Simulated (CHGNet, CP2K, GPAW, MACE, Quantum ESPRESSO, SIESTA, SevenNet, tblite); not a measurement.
**SIESTA on Zhiqinite (Fddd), TiSi2 (72 atoms): settings against a plane-wave reference**

Aim: run Zhiqinite (Fddd), TiSi2 (72 atoms) in SIESTA and see how near its forces come to a plane-wave reference.

Calculated with SIESTA 5.4.2; the method is named at each step.

The database entry behind the starting cell is an old determination (1939), so it need not match the best structure at ambient conditions.

### Step 1. Set-up

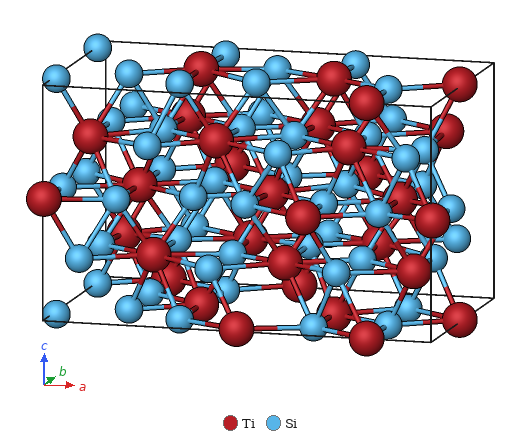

The cell as given, slightly off an axis (titanium red, silicon blue). Bonds to atoms that aren't drawn are left out. Some periodic images of atoms are drawn too.

The cell holds 72 atoms: 24 Ti and 48 Si. Cell: a = 14.319 Å, b = 8.236 Å, c = 8.523 Å, α = 90.0°, β = 90.0°, γ = 90.0°. It derives from TiSi2 (Fddd), repeated 3×1×1. TiSi2, space group Fddd, structure from the Crystallography Open Database, 3 x 1 x 1 conventional cells; every coordinate displaced by a Gaussian of 0.06 Å. Then every atom was moved at random, 0.02 Å r.m.s. a Cartesian component.

The yardstick, on the same geometry:

| Item | Value |
| --- | --- |
| method | Kohn-Sham DFT, PBE, SSSP efficiency 1.3.0 pseudopotentials, plane waves (Quantum ESPRESSO 7.5); sssp-pbe-1.3.0-efficiency, cutoffs 45/360 Ry, Γ point |
| r.m.s. force component | 0.7773 eV/Å |
| longest force | 2.919 eV/Å |
| pressure | 4.218 GPa |
| time | 2.4 min on 4 MPI ranks of Arm Neoverse V2, shared host |
| CPU time | 9.4 min |

### Step 2. PBE, DZP, shift 0.01 Ry, mesh 500 Ry

Method: Kohn-Sham DFT, PBE, PseudoDojo 0.4.1 norm-conserving pseudopotentials (converted to PSML), numerical atomic orbitals (DZP), diagonalisation.

The .psml files are PseudoDojo norm-conserving potentials that we converted to this format, checked against plane waves on the same files for H, C, O, Si, Ge and Ca alone.

File input.fdf:

```
SystemLabel cell
NumberOfAtoms 72
NumberOfSpecies 2
%block ChemicalSpeciesLabel
  1 22 Ti
  2 14 Si
%endblock ChemicalSpeciesLabel
LatticeConstant 1.0 Ang
%block LatticeVectors
  14.31900 0.00000 0.00000
  0.00000 8.23600 0.00000
  0.00000 0.00000 8.52300
%endblock LatticeVectors
PAO.BasisSize DZP
PAO.EnergyShift 0.01 Ry
XC.Functional GGA
XC.Authors PBE
MeshCutoff 500 Ry
%block kgrid_Monkhorst_Pack
  1 0 0 0.0
  0 1 0 0.0
  0 0 1 0.0
%endblock kgrid_Monkhorst_Pack
SolutionMethod diagon
OccupationFunction FD
ElectronicTemperature 580 K
SCF.Mixer.Method Pulay
SCF.Mixer.Weight 0.05
SCF.Mixer.History 8
SCF.Mix Hamiltonian
MaxSCFIterations 300
SCF.DM.Tolerance 1e-04
SCF.H.Tolerance 1.0e-3 eV
WriteForces T
Write.HirshfeldPop T
Write.VoronoiPop T
Write.DM F
Write.H F
XML.Write F
AtomicCoordinatesFormat Fractional
%block AtomicCoordinatesAndAtomicSpecies
  0.24565 0.24876 0.25647 1
  0.08878 0.74996 0.24015 1
  0.08366 0.24515 0.74491 1
  0.25268 0.75389 0.75132 1
  0.16398 0.99460 0.00679 1
  0.99437 0.49108 0.00307 1
  0.00111 0.01493 0.51472 1
  0.16687 0.51309 0.49671 1
  0.25345 0.58301 0.25964 2
  0.08198 0.42162 0.25357 2
  0.08220 0.58335 0.74576 2
  0.24438 0.41241 0.75890 2
  0.16820 0.67282 0.00907 2
  0.00584 0.83973 0.00175 2
  0.00558 0.66074 0.50792 2
  0.17042 0.84167 0.50043 2
  0.25580 0.08674 0.74980 2
  0.08649 0.91838 0.75004 2
  0.08128 0.08007 0.25684 2
  0.24192 0.92565 0.24966 2
  0.16180 0.16968 0.49875 2
  0.99877 0.32629 0.50685 2
  0.00875 0.16594 0.99793 2
  0.16738 0.34102 0.00016 2
  0.58054 0.26851 0.24933 1
  0.41389 0.75122 0.24833 1
  0.40753 0.24171 0.75737 1
  0.58740 0.74957 0.74445 1
  0.49890 0.00212 0.01041 1
  0.32641 0.50588 0.00456 1
  0.32706 0.99322 0.50751 1
  0.50731 0.50172 0.49597 1
  0.59186 0.58515 0.26674 2
  0.42183 0.41680 0.24460 2
  0.41888 0.57602 0.74880 2
  0.57956 0.42276 0.76206 2
  0.49810 0.65711 0.98973 2
  0.33490 0.84404 0.00207 2
  0.33570 0.66304 0.50097 2
  0.49673 0.83535 0.50201 2
  0.59223 0.08328 0.74690 2
  0.41578 0.91708 0.74677 2
  0.41436 0.08167 0.24331 2
  0.58483 0.93621 0.24734 2
  0.49603 0.15215 0.51105 2
  0.33486 0.32676 0.49610 2
  0.32500 0.17258 0.00410 2
  0.49610 0.33259 0.99469 2
  0.91366 0.25981 0.24546 1
  0.74584 0.74231 0.26204 1
  0.74798 0.24831 0.75834 1
  0.91665 0.75771 0.74739 1
  0.83260 0.01057 0.99934 1
  0.66967 0.49818 0.99596 1
  0.67105 0.99844 0.50054 1
  0.83725 0.51194 0.49674 1
[... 12 atom lines left out ...]
  0.84028 0.15288 0.50403 2
  0.67014 0.33060 0.49650 2
  0.67188 0.15932 0.00483 2
  0.83608 0.33175 0.99717 2
%endblock AtomicCoordinatesAndAtomicSpecies
```

Run with:

```sh
> OMP_NUM_THREADS=1 mpirun -np 2 siesta < input.fdf > output.txt
```

The log of the run:

```text
Version         : 5.4.2
reinit: System Name:
reinit: System Label: cell
initatom: Reading input for the pseudopotentials and atomic orbitals ----------
Species number:   1 Atomic number:   22 Label: Ti
Species number:   2 Atomic number:   14 Label: Si
Ground state valence configuration (from tables):   4s02  4p00  3d02  4f00
Ground state valence configuration (from tables):   3s02  3p02  3d00  4f00
---- Processing specs for species: Ti
GGA--PBE XC_GGA_X_PBE--XC_GGA_C_PBE pb
Semicore shell(s) with  8 electrons included in the valence for Ti
---- Processing specs for species: Si
GGA--PBE XC_GGA_X_PBE--XC_GGA_C_PBE pb
Semicore shell(s): 3s 3p
Fallback to non-perturbative polarization scheme for Ti
Please see the manual if this is not desired in principle
Ti pseudopotential only contains V_ls up to l=2 -- lmxkb reset.
Si pseudopotential only contains V_ls up to l=2 -- lmxkb reset.
Using PAO.SplitTailNorm
%block ChemicalSpeciesLabel
    1   22 Ti                      # Species index, atomic number, species label
    2   14 Si                      # Species index, atomic number, species label
%endblock ChemicalSpeciesLabel
%block PAO.Basis                 # Define Basis set
Ti                    5                    # Species label, number of l-shells
 n=3   0   1                         # n, l, Nzeta
   2.839
   1.000
 n=4   0   2                         # n, l, Nzeta
   7.610      5.692
   1.000      1.000
 n=3   1   1                         # n, l, Nzeta
   3.183
   1.000
 n=4   1   1                         # n, l, Nzeta
   7.610
   1.000
 n=3   2   2                         # n, l, Nzeta
   5.233      3.462
   1.000      1.000
Si                    2                    # Species label, number of l-shells
 n=3   0   2                         # n, l, Nzeta
   5.392      3.847
   1.000      1.000
 n=3   1   2 P   1                   # n, l, Nzeta, Polarization, NzetaPol
   6.844      4.952
   1.000      1.000
%endblock PAO.Basis
coor:   Atomic-coordinates input format  =     Fractional
siesta: System type = bulk
initatomlists: Number of atoms, orbitals, and projectors:     72  1080  1296
siesta: ******************** Simulation parameters ****************************
Total number of electrons:   480.000000
Total ionic charge:   480.000000
 Kpoints in:            1 . Kpoints trimmed:            1
siesta: k-grid: Number of k-points = 1
siesta: k-points from Monkhorst-Pack grid
siesta: k-cutoff (effective) =     4.118 Ang
siesta: k-point supercell and displacements
siesta: k-grid:     1     0     0      0.000
siesta: k-grid:     0     1     0      0.000
siesta: k-grid:     0     0     1      0.000
                     ====================================
                        Single-point calculation
                     ====================================
outcell: Unit cell vectors (Ang):
       14.319000    0.000000    0.000000
        0.000000    8.236000    0.000000
        0.000000    0.000000    8.523000
outcell: Cell vector modules (Ang)   :   14.319000    8.236000    8.523000
outcell: Cell angles (23,13,12) (deg):     90.0000     90.0000     90.0000
outcell: Cell volume (Ang**3)        :   1005.1283
Gamma-point calculation with interaction between periodic images
Gamma-point calculation with interaction between periodic images
Some features might not work optimally:
Some features might not work optimally:
e.g. DM initialization from atomic data
e.g. DM initialization from atomic data
new_DM -- step:     1
Initializing Density Matrix...
Attempting to read DM from file... Failed...
DM filled with atomic data:
InitMesh: MESH = 200 x 120 x 120 = 2880000
InitMesh: Mesh cutoff (required, used) =   500.000   539.184 Ry
stepf: Fermi-Dirac step function
        iscf     Eharris(eV)        E_KS(eV)     FreeEng(eV)     dDmax    Ef(eV) dHmax(eV)
   scf:    1   -43855.238701   -44270.067736   -44270.216253  1.777846 -4.406314  8.951593
   scf:    2   -44292.713879   -44281.979322   -44282.124621  0.038806 -4.513884  6.674124
   scf:    3   -44311.314159   -44299.579401   -44299.729701  0.087616 -4.816299  3.288904
   scf:    4   -44304.427926   -44303.339630   -44303.495611  0.058609 -5.033753  1.269318
   scf:    5   -44304.459604   -44304.014748   -44304.169150  0.031627 -5.027869  0.901001
   scf:    6   -44304.414878   -44304.281666   -44304.440243  0.016661 -5.075094  0.407702
[...]
scf:   18   -44305.151100   -44305.151065   -44305.319200  0.000066 -5.116827  0.001411
   scf:   19   -44305.151137   -44305.151101   -44305.319206  0.000066 -5.116993  0.001011
   scf:   20   -44305.151193   -44305.151147   -44305.319213  0.000067 -5.117121  0.000899
SCF Convergence by DM+H criterion
max |DM_out - DM_in|         :     0.0000666448
max |H_out - H_in|      (eV) :     0.0008994125
SCF cycle converged after 20 iterations
Using DM_out to compute the final energy and forces
siesta: E_KS(eV) =           -44305.1511
siesta: E_KS - E_eggbox =    -44305.1511
siesta: Atomic forces (eV/Ang):
     1    0.480655    0.418125   -0.522142
     2   -1.776237    0.081184    2.314987
     3    0.254181    0.719477    1.016019
     4   -0.583714   -0.524882    0.251157
     5    0.521302    1.027963   -1.024993
     6    1.287908    1.113011   -0.785544
[...]
70   -0.031396    0.321773    0.439320
    71   -1.125809    0.854755    0.240769
    72   -0.324837    0.392525   -0.194399
----------------------------------------
   Tot    0.000984   -0.005974    0.004720
----------------------------------------
   Max    2.314987
   Res    0.784289    sqrt( Sum f_i^2 / 3N )
----------------------------------------
   Max    2.314987    constrained
Stress tensor Voigt[x,y,z,yz,xz,xy] (kbar):      -94.01      -39.58        3.37        2.30        3.69        1.42
(Free)E + p*V (eV/cell)   -44278.0872
Target enthalpy (eV/cell)   -44305.3192
siesta: Program's energy decomposition (eV):
siesta: Ebs     =    -11286.738255
siesta: Eions   =     67122.225040
siesta: Ena     =     11348.493343
siesta: Ekin    =     17579.589544
siesta: Enl     =      1049.093628
siesta: DEna    =       641.949728
siesta: DUscf   =        16.521800
siesta: Ex      =     -7139.575674
siesta: Ec      =      -678.998475
siesta: Exc     =     -7818.574149
siesta: Eharris =    -44305.151193
siesta: Etot    =    -44305.151147
siesta: FreeEng =    -44305.319213
siesta: Final energy (eV):
siesta:  Band Struct. =  -11286.738255
siesta:       Kinetic =   17579.589544
siesta:       Hartree =   10594.046204
siesta:         Exch. =   -7139.575674
siesta:         Corr. =    -678.998475
siesta:   Exch.-corr. =   -7818.574149
siesta:  Ion-electron =  -41440.795795
siesta:       Ion-ion =  -23219.416950
siesta:         Total =  -44305.151147
siesta:         Fermi =      -5.117121
siesta: Stress tensor (static) (eV/Ang**3):
siesta:    -0.058674    0.000887    0.002304
siesta:     0.000887   -0.024707    0.001439
siesta:     0.002304    0.001439    0.002101
siesta: Cell volume =       1005.128334 Ang**3
siesta: Pressure (static):
siesta:                Solid            Molecule  Units
siesta:           0.00029508          0.00005561  Ry/Bohr**3
siesta:           0.02709306          0.00510587  eV/Ang**3
siesta:          43.40786902          8.18050990  kBar
    Orbital volume contribution        =          60.595206 eV
    (Free)E + p_basis*V_orbitals       =      -44244.724007 eV
    (Free)Eharris+ p_basis*V_orbitals  =      -44244.724052 eV
Hirshfeld Atomic Populations:
Atom #   charge [q] valence [e]  Species
     1     0.030750   11.969250  Ti
     2     0.031212   11.968788  Ti
     3     0.031663   11.968337  Ti
     4     0.036865   11.963135  Ti
     5     0.032659   11.967341  Ti
     6     0.036492   11.963508  Ti
[...]
9    -0.032988    4.032988  Si
    10    -0.013302    4.013302  Si
    11    -0.008642    4.008642  Si
    12    -0.017047    4.017047  Si
    13    -0.027664    4.027664  Si
    14    -0.020448    4.020448  Si
[...]
--------------------
 Total    -0.000030
Voronoi Atomic Populations:
Atom #   charge [q] valence [e]  Species
[...]
54     0.034133   11.965867  Ti
    55     0.023440   11.976560  Ti
    56     0.030969   11.969031  Ti
[...]
70    -0.001745    4.001745  Si
    71    -0.012884    4.012884  Si
    72    -0.025264    4.025264  Si
--------------------
 Total    -0.000030
```

Banners, paths, timers and routine set-up lines are dropped from the logs unmarked, and long logs keep their key lines alone; longer cuts are marked.

Compared with the plane-wave run:

| Quantity | Value |
| --- | --- |
| r.m.s. force component | 0.7843 eV/Å |
| r.m.s. difference of force components | 30.02 meV/Å |
| longest difference of force vectors | 98.71 meV/Å |
| force difference over r.m.s. force | 3.862 % |
| slope of forces against the reference's | 1.008 |
| correlation of force components | 0.9993 |
| pressure | 4.341 GPa |
| pressure difference | 0.1225 GPa |

Length of the force difference by element (eV/Å):

```tsv
element	atoms	mean	most
Si	48	0.058	0.099
Ti	24	0.026	0.057
```

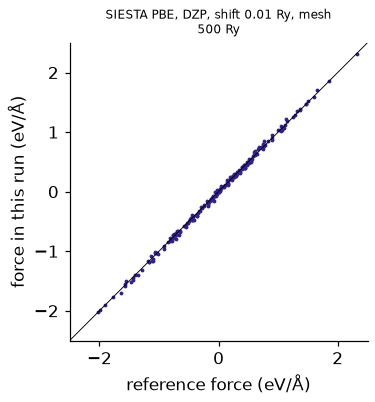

Force components against those of the reference; the line marks equality.

A closer look about Si39, picked at random: 11 atoms, nearest first, numbered in the order of the input, with positions taken from that point.

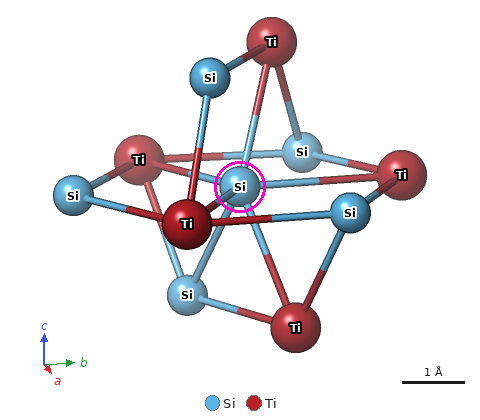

The atoms of the table, within 2.8 Å (arrows a, b, c point along x, y, z); some may hide others; the central atom is ringed.

```tsv
atom	x	y	z	distance (Å)	Hirshfeld charge (e)	Fx	Fy	Fz (eV/Å)
Si39	0.00	0.00	0.00	0.00	-0.02	0.02	0.09	0.12
Si9	-1.18	-0.66	-2.06	2.46	-0.03	-0.13	0.26	-0.57
Si35	1.19	-0.72	2.11	2.53	-0.01	-0.59	0.32	-0.11
Ti26	1.12	0.73	-2.15	2.53	0.04	0.75	0.03	0.15
Ti4	-1.19	0.75	2.13	2.55	0.04	-0.58	-0.52	0.25
Si40	2.31	1.42	0.01	2.71	-0.01	0.32	-0.23	-0.47
Ti8	-2.42	-1.23	-0.04	2.71	0.03	0.04	-1.46	0.64
Ti31	-0.12	2.72	0.06	2.72	0.03	1.47	0.76	-1.59
Si46	-0.01	-2.77	-0.04	2.77	0.00	-0.01	0.45	0.28
Si16	-2.37	1.47	0.00	2.79	-0.02	-0.50	-0.47	-0.08
Ti32	2.46	-1.33	-0.04	2.79	0.04	-1.56	-0.47	1.07
```

Forces lie 3.9 % from the reference's.

### Step 3. PBE, SZP, shift 0.01 Ry, mesh 500 Ry

Method: Kohn-Sham DFT, PBE, PseudoDojo 0.4.1 norm-conserving pseudopotentials (converted to PSML), numerical atomic orbitals (SZP), diagonalisation.

Changes to input.fdf since step 2:

```diff
@@ -13,3 +13,3 @@
 %endblock LatticeVectors
-PAO.BasisSize DZP
+PAO.BasisSize SZP
 PAO.EnergyShift 0.01 Ry
```

The log of the run:

```text
Version         : 5.4.2
reinit: System Name:
reinit: System Label: cell
initatom: Reading input for the pseudopotentials and atomic orbitals ----------
Species number:   1 Atomic number:   22 Label: Ti
Species number:   2 Atomic number:   14 Label: Si
Ground state valence configuration (from tables):   4s02  4p00  3d02  4f00
[... lines left out ...]
        iscf     Eharris(eV)        E_KS(eV)     FreeEng(eV)     dDmax    Ef(eV) dHmax(eV)
[... lines left out ...]
SCF Convergence by DM+H criterion
[... lines left out ...]
SCF cycle converged after 19 iterations
[... lines left out ...]
   Max    2.396345
[... lines left out ...]
   Max    2.396345    constrained
Stress tensor Voigt[x,y,z,yz,xz,xy] (kbar):     -122.56      -66.63      -31.51        2.75        3.84        1.52
[... lines left out ...]
siesta: FreeEng =    -44296.986665
[... lines left out ...]
siesta:         Fermi =      -5.062607
[... lines left out ...]
siesta:           0.04591811          0.02257271  eV/Ang**3
siesta:          73.56892030         36.16546983  kBar
    Orbital volume contribution        =          49.760020 eV
    (Free)E + p_basis*V_orbitals       =      -44247.226645 eV
    (Free)Eharris+ p_basis*V_orbitals  =      -44247.226702 eV
Hirshfeld Atomic Populations:
Atom #   charge [q] valence [e]  Species
     1     0.029875   11.970125  Ti
     2     0.030084   11.969916  Ti
     3     0.030671   11.969329  Ti
[...]
9    -0.032563    4.032563  Si
    10    -0.013430    4.013430  Si
    11    -0.008186    4.008186  Si
[...]
--------------------
 Total    -0.000037
Voronoi Atomic Populations:
Atom #   charge [q] valence [e]  Species
[...]
55     0.030304   11.969696  Ti
    56     0.036569   11.963431  Ti
[...]
71    -0.016196    4.016196  Si
    72    -0.028996    4.028996  Si
--------------------
 Total    -0.000036
```

Compared with the plane-wave run:

```yaml
r_m_s_force_component: 0.8378 eV/Å
r_m_s_difference_of_force_components: 105.6 meV/Å
longest_difference_of_force_vectors: 427 meV/Å
force_difference_over_r_m_s_force: 13.58 %
slope_of_forces_against_the_reference_s: 1.072
correlation_of_force_components: 0.9942
pressure: 7.357 GPa
pressure_difference: 3.139 GPa
```

This is a coarse setting, run to see what it loses.

Against the first run (3.9 %), the force difference from the reference is 14 %, with 744 basis functions against 1080: the smaller basis costs accuracy.

The difference per atom is largest on Si (0.20 eV/Å on average, against 0.073 on Ti).

(Continued in part 2 of 2.)

[Also dropped from logs without a mark: logging warnings of Python, and SIESTA's first energy breakdown and zero terms.]

[Logs are printed without paths, hosts, clocks, repeated set-up lines and the standing remarks that a program may print on its own settings, such as how far it seeks lower states.]

[Hosts, paths, dates, database ids (printed as entryN), source tags and the programs' standing remarks are cut or masked in the printed files.]
